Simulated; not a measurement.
# Angle-resolved view of the (100) face of CsCl-type VRu (slab V3Ru4), part 2 of 4

Aim: the bands that angle-resolved photoemission would see on the (100) face of CsCl-type VRu (slab V3Ru4), and the vacuum level.

DFT, PBEsol, plane-wave PAW, default files, scalar-relativistic (the session's first sound run).

So far. Step 2 (The crystal that the slab is cut from): At this lattice the functional leaves a pressure of -5.0 GPa, which narrows the bands against the functional's own equilibrium. The starting moments died away, so the state found is non-magnetic.

## (3) Relaxation

System of this step: V3Ru4. The cell holds 7 atoms: 4 Ru and 3 V. Cell: a = 2.990 Å, b = 2.990 Å, c = 22.970 Å, α = 90.0°, β = 90.0°, γ = 90.0°. It derives from VRu. How the cell was made: not stoichiometric; both faces alike. Regions: L1, 1 atom (1 Ru); L2, 1 atom (1 V); L3, 1 atom (1 Ru); mid, 1 atom (1 V); rest, 3 atoms (2 Ru and 1 V). Vacuum lies along c.

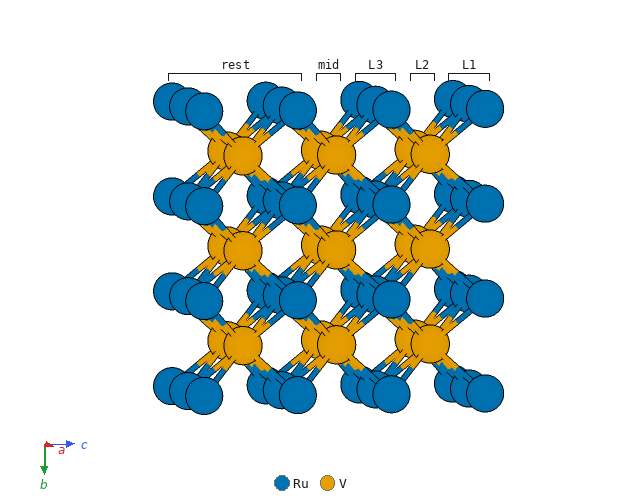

The cell of this step (ruthenium blue, vanadium orange). 2×3×1 cells are drawn. Some periodic images of atoms are drawn too.

Levels and vacuum steps follow bond lengths, so the atoms are relaxed first. 3 atoms are held to stand for the bulk.

Contents of input.yaml:

```yaml
crystal:
  lattice:
    - [2.99, 0.0, 0.0]
    - [0.0, 2.99, 0.0]
    - [0.0, 0.0, 22.97]
  atoms:
    - { symbol: Ru, position: [1.0, 1.0, 0.69525468], spin: 1.0 }
    - { symbol: V, position: [0.5, 0.5, 0.630169787], spin: 2.0 }
    - { symbol: Ru, position: [1.0, 1.0, 0.565084893], spin: 1.0 }
    - { symbol: V, position: [0.5, 0.5, 0.5], spin: 2.0 }
    - { symbol: Ru, position: [1.0, 1.0, 0.434915107], spin: 1.0 }
    - { symbol: V, position: [0.5, 0.5, 0.369830213], spin: 2.0 }
    - { symbol: Ru, position: [1.0, 1.0, 0.30474532], spin: 1.0 }
magnetization:
  spin_polarized: true
kpoints:
  mp_grid: { grid: [10, 10, 1] }
scf:
  occupations: { method: fermi_dirac, width: 0.05 }
  n_extra_bands: 8
hamiltonian:
  xc: pbesol
  pseudopotentials: { kind: paw }
output:
  forces: true
  write_potential: true
  volumetric_format: []
relax:
  f_tol: 0.03
  max_steps: 45
  constraints: [{ sites: [2, 3, 4] }]
```

Command:

```
$ dft run input.yaml --threads 4 --pin off --max-ram 14336MiB --backend cpu --events-out ev --progress --plain --runs-dir out
```

Numbers of over 12 decimals in the logs are rounded to 6 here.

The log of the run:

```text
[...]
Crystal: 7 atoms, lattice volume = 205.354 Å³
Basis set: ecut = 420 eV, 3873 PW (Γ), exchange–correlation on 40×40×320 points (8 copies of the dense FFT grid, shifted against one another)
Bands: 60, of which v1, the nominal top of the filled ones, is band 52 counted from 1 (51 counted from 0)
Symmetry: 16 space group operations
[...]
k-points: 21 of 100
[...]
Starting moments: Σ|m| = 10 μB on 7 of 7 sites
[...]
SCF iter   1: F=—  HF=-31918.098696 eV  |F-HF|=—  |Δ(HF+E_count)|=         —  Δρ=6.72e-2 (↑6.72e-2 ↓4.46e-2)  dr2=5.62e1  dr2_m=2.50e0  M=4.071 μB ∫|m|=4.137 μB  β_m=0.30  ethr=3.10e-3  ⟨swp⟩=7.8  Hψ=11733  notcnv=0
[...]
spin=Collinear: LDOS preconditioning applied to the charge; magnetization (m = ρ↑ − ρ↓) channel mixes plain (no charge-response kernel on spin).
SCF iter   2: F=—  HF=-31917.332943 eV  |F-HF|=—  |Δ(HF+E_count)|=   7.66e-1  Δρ=4.00e-2 (↑4.00e-2 ↓2.73e-2)  dr2=2.13e0  dr2_m=1.68e0  M=3.795 μB ∫|m|=3.819 μB  β_m=0.37  ethr=3.10e-3  ⟨swp⟩=3.1  Hψ=5822  notcnv=0  defer=47
[...]
SCF iter  19: F=-31919.675055 eV  HF=-31919.675055 eV  |F-HF|=1.54e-7  |Δ(HF+E_count)|=   3.43e-8  Δρ=5.17e-6 (↑3.31e-6 ↓5.17e-6)  dr2=1.83e-7  dr2_m=1.50e-8  M=0.001 μB ∫|m|=0.002 μB  ethr=3.69e-10  ⟨swp⟩=10.9  Hψ=19402  notcnv=0
[...]
SCF 1 converged in 19 iterations: F = -31919.675055 eV  dr2 = 1.83e-7
[...]
relax step   1: F+E_penalty+E_count = -31919.67505461 eV  Δ(F+E_penalty+E_count) = +0.000e0 eV  max|allowed force component| = 2.560e0 eV/Å  Δτ_max = 0.0000 Å  (19 SCF iters, dr2 threshold 2.25e-5 eV, accepted)
[...]
Starting moments: Σ|m| = 10 μB on 7 of 7 sites; this step starts from the density that it was given
[...]
iter 1 solved again at ethr=1.44e-3 eV; its pass at ethr=3.10e-3 eV (dr2=1.48e0 eV) is discarded
[...]
SCF iter   9: F=-31920.541898 eV  HF=-31920.541899 eV  |F-HF|=7.60e-7  |Δ(HF+E_count)|=   1.36e-7  Δρ=9.47e-6 (↑7.55e-6 ↓9.47e-6)  dr2=9.26e-7  dr2_m=5.78e-8  M=-0.002 μB ∫|m|=0.003 μB  ethr=3.03e-9  ⟨swp⟩=10.0  Hψ=21653  notcnv=0
the starting moments were not kept: the SCF closed with an absolute magnetisation of 2.6e-3 μB, where they sum to 10 μB in size (7 sites). That is at most 0.1 of that sum. Measured as dr2_m measures the in/out step, that magnetisation stands 3.0e-6 eV from none, at or under the dr2_threshold of 1.0e-4 eV: it is no larger than a step whose dr2_m would equal this threshold.
SCF 2 converged in 9 iterations: F = -31920.541898 eV  dr2 = 9.26e-7
relax step   2: F+E_penalty+E_count = -31920.54189803 eV  Δ(F+E_penalty+E_count) = -8.668e-1 eV  max|allowed force component| = 6.010e-1 eV/Å  Δτ_max = 0.1947 Å  (9 SCF iters, dr2 threshold 1.00e-4 eV, accepted)
SCF iter   1: F=—  HF=-31920.556481 eV  |F-HF|=—  |Δ(HF+E_count)|=         —  Δρ=3.90e-3 (↑3.90e-3 ↓3.38e-3)  dr2=9.83e-2  dr2_m=1.43e-2  M=-0.013 μB ∫|m|=0.038 μB  β_m=0.30  ethr=8.22e-4  ⟨swp⟩=3.5  Hψ=5257  notcnv=0
[...]
SCF iter   8: F=-31920.574542 eV  HF=-31920.574543 eV  |F-HF|=1.76e-7  |Δ(HF+E_count)|=   1.12e-7  Δρ=5.44e-6 (↑5.01e-6 ↓5.44e-6)  dr2=2.99e-7  dr2_m=1.48e-8  M=-0.003 μB ∫|m|=0.003 μB  ethr=6.24e-10  ⟨swp⟩=9.1  Hψ=20691  notcnv=0
[...]
SCF 3 converged in 8 iterations: F = -31920.574542 eV  dr2 = 2.99e-7
relax step   3: F+E_penalty+E_count = -31920.57454244 eV  Δ(F+E_penalty+E_count) = -3.264e-2 eV  max|allowed force component| = 7.071e-2 eV/Å  Δτ_max = 0.0464 Å  (8 SCF iters, dr2 threshold 2.26e-5 eV, accepted)
SCF iter   1: F=—  HF=-31920.574294 eV  |F-HF|=—  |Δ(HF+E_count)|=         —  Δρ=4.67e-4 (↑4.67e-4 ↓4.01e-4)  dr2=1.27e-3  dr2_m=1.54e-4  M=-0.001 μB ∫|m|=0.006 μB  β_m=0.65  ethr=2.12e-5  ⟨swp⟩=2.0  Hψ=4315  notcnv=0
[...]
SCF iter  12: F=-31920.574959 eV  HF=-31920.574959 eV  |F-HF|=2.55e-11  |Δ(HF+E_count)|=  1.89e-10  Δρ=1.80e-7 (↑1.06e-7 ↓1.80e-7)  dr2=1.86e-10  dr2_m=6.99e-12  M=-0.000 μB ∫|m|=0.000 μB  ethr=1.04e-11  ⟨swp⟩=6.9  Hψ=15980  notcnv=0
[...]
SCF 4 converged in 12 iterations: F = -31920.574959 eV  dr2 = 1.86e-10
relax step   4: F+E_penalty+E_count = -31920.57495948 eV  Δ(F+E_penalty+E_count) = -4.170e-4 eV  max|allowed force component| = 1.551e-2 eV/Å  Δτ_max = 0.0074 Å  (12 SCF iters, accepted)
NSCF: frozen V_eff on 21 k-points
the band table was solved once a step of the walk had ended and its energy, with any forces and stress, was formed, with the checks that follow a solve (10432 applications of the Hamiltonian). They found nothing against the state; the energy, forces and stress were not computed again (output.eigenvalues in the input reference)
WARN: The output density's exchange-correlation potential varies sharply where the density is thin. Do not read a vacuum level from v_tot or v_xc, or from such a field of the output density. On a cell that repeats whose density bears no net charge and no dipole along the vacuum's axis use v_es (v_loc + v_h of the components); under efield.dipole_correction with no amplitude use v_es + v_field, which holds any externa [...]
SCF converged after 12 iterations
Magnetization: -0.0000 μB (51.5000 up, 51.5000 down)
Absolute magnetization: 0.0000 μB (∫|ρ↑−ρ↓|, with the PAW one-centre terms)
[...]
Per-site moments (μB) at R_I (Å): [(-3.085074941601934e-7, 0.999250), (-2.26326052942441e-6, 0.999250), (4.16905575123994e-7, 1.068134), (-2.3257989582192463e-5, 1.068134), (4.1690557529300615e-7, 1.068134), (-2.2632605293549333e-6, 0.999250), (-3.0850749433854913e-7, 0.999250)]
Free energy (F): -31920.574959 eV
[...]
Internal energy: -31920.508891 eV  (E = F + TS)
E sigma→0 (E₀):  -31920.541925 eV
Entropy (-TS):   -0.066068 eV (-9.438 meV/atom)
Fermi energy:    7.408183 eV
[...]
--- Forces (eV/Å), atoms counted from 1 ---
  atom   1  Ru     0.00000000     0.00000000    -0.01550573
  atom   2  V      0.00000000     0.00000000    -0.00142231
  atom   3  Ru    -0.00000000     0.00000000    -0.30786603
  atom   4  V      0.00000000     0.00000000     0.00000000
  atom   5  Ru     0.00000000     0.00000000     0.30786603
  atom   6  V      0.00000000     0.00000000     0.00142231
  atom   7  Ru     0.00000000     0.00000000     0.01550573
  max |Σ_I F_I| component: 3.64e-17 eV/Å
--- Band table (eV; the first three rows and the last of 42) ---
  k-point 0 ↑: bands = [... 48 lower, 6.0494, 6.0920, 6.5874, 6.7010, 6.8150, 6.8248, 7.3628, 7.3628, ... 4 higher]
  k-point 1 ↑: bands = [... 48 lower, 5.9137, 6.2061, 6.2865, 6.8483, 7.0534, 7.1290, 7.3812, 7.8407, ... 4 higher]
  k-point 2 ↑: bands = [... 48 lower, 5.9404, 6.0702, 6.3321, 7.2590, 7.4832, 7.4874, 7.6058, 7.7393, ... 4 higher]
  k-point 20 ↓: bands = [... 48 lower, 7.2660, 7.7025, 7.7484, 7.9000, 7.9042, 8.1478, 8.1485, 8.3394, ... 4 higher]
--- Relaxed structure (4 steps of the walk, 4 accepted, 0 SCFs on fresh bases) ---
  F+E_penalty+E_count = -31920.57495948 eV   max|allowed force component| = 1.551e-2 eV/Å
  atoms:
    - { symbol: Ru, position: [1.0, 1.0, 0.685078] }
    - { symbol: V, position: [0.5, 0.5, 0.633602] }
    - { symbol: Ru, position: [1.0, 1.0, 0.565084893] }
    - { symbol: V, position: [0.5, 0.5, 0.500000] }
    - { symbol: Ru, position: [1.0, 1.0, 0.434915] }
    - { symbol: V, position: [0.5, 0.5, 0.366398] }
    - { symbol: Ru, position: [1.0, 1.0, 0.314922] }
```

Run time: 67 s. Hardware: 4 threads of Arm Neoverse V1, shared host; peak memory 0.86 GiB; 4.4 min of CPU time.

Step by step:

```csv
step,energy less that of the first step (eV),largest force component (eV/Å)
1,0.0000,2.5601
2,-0.8668,0.6010
3,-0.8995,0.0707
4,-0.8999,0.0155
```

The run keeps the 16 symmetry operations that it works with, so distortions that break them were not tested.

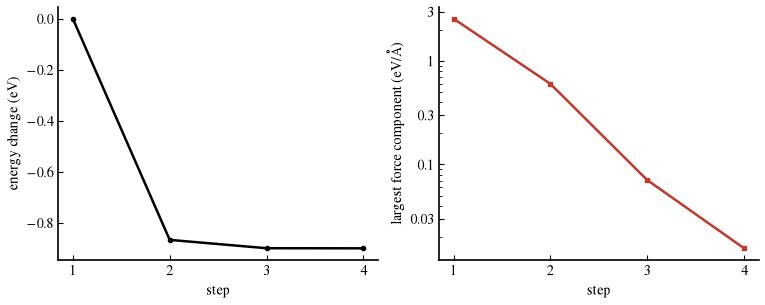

Energy and largest force along the relaxation.

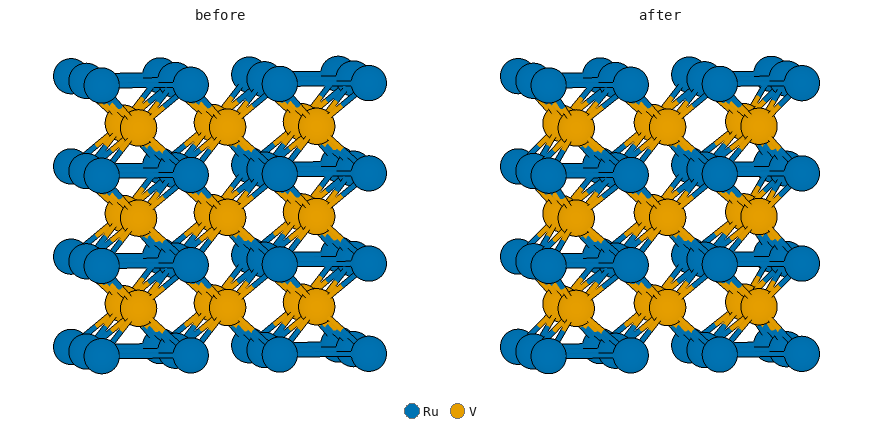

The structure before and after the relaxation, drawn at the same scale.

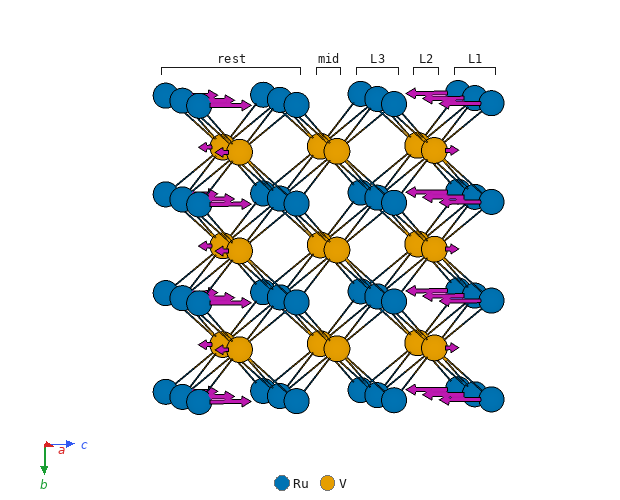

Displacements in the relaxation, exaggerated; the longest in the cell stands for 0.23 Å. 2×3×1 cells are drawn. Some periodic images of atoms are drawn too.

The atoms that moved most (Å):

```csv
atom,dx,dy,dz,length
Ru1,0.000,0.000,-0.234,0.234
Ru7,0.000,0.000,0.234,0.234
V6,0.000,0.000,-0.079,0.079
V2,0.000,0.000,0.079,0.079
```

This step gave:

```
free energy               : -31920.5750 eV
energy at zero smearing   : -31920.5419 eV
smearing term TS          : 0.06607 eV
Fermi energy              : 7.408 eV
symmetry operations       : 16
work function, upper face : 4.277 eV
work function, lower face : 4.277 eV
```

The relaxation ends 129 meV an atom lower, with a largest force component of 0.016 eV/Å on the free atoms. No moment survives the cycle: this start ends non-magnetic.

[end of part 2 of 4]

[Logs are printed without paths, hosts, clocks, repeated set-up lines and the standing remarks that a program may print on its own settings, such as how far it seeks lower states.]

[Hosts, paths, dates, database ids (printed as entryN), source tags and the programs' standing remarks are cut or masked in the printed files.]

[Maps of the electrostatic potential energy from the program leave out the sawtooth potential of an applied field or a dipole correction, so their vacuum need not be flat; work functions include it.]
